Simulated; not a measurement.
# Phonons of Au under compression and expansion

Au, hexagonal, space group P6₃/mmc (No. 194); a = 2.863 Å and c = 4.798 Å. Phonons computed with PBEsol in the unnamed code at this volume V and at 0.97 and 1.03 V.

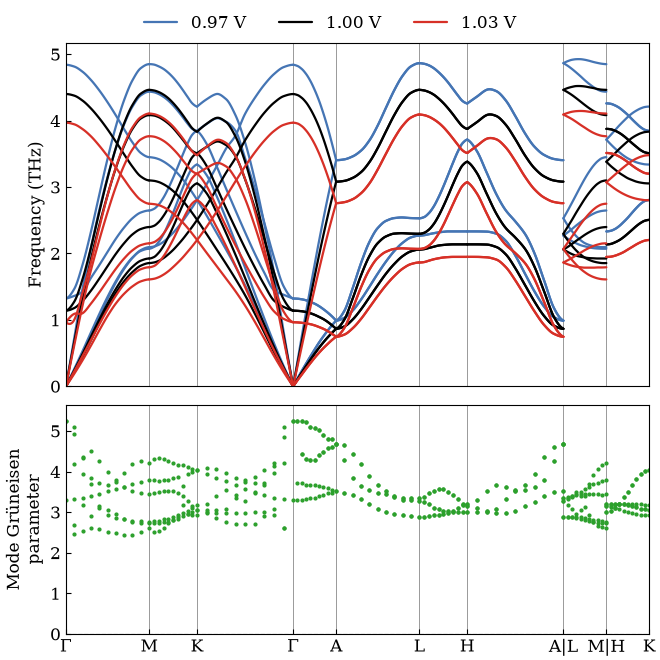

From 97 to 103 % of the volume the highest frequency goes from 4.93 THz to 4.15 THz. Every branch softens as the crystal expands. The lower panel gives the mode Grüneisen parameters, −d ln ω / d ln V, one dot for each branch and wavevector. Their median on this path is 3.36.

Au normally takes another structure (Fm3̄m).

The underlying crystal structure is not the ambient form of Au, or its cell was measured under non-ambient conditions.

Measured cost of this study's runs, whether or not they are used above (unnamed code, PBEsol, Au, 2 atoms, cutoff 420 eV), all on 4 threads of Arm Neoverse V1, shared host:

| run | k-mesh | q-mesh | runs | wall time |
| --- | --- | --- | --- | --- |
| SCF | 9×9×4 | – | 1 | 0.67 s |
| cell relaxation | 18×18×10 | – | 4 | 7.8 to 15 s each |
| DFPT phonons | 18×18×10 | – | 1 | 29 s |
| DFPT phonons | 18×18×10 | 6×6×2 | 3 | 10 to 11 min each |
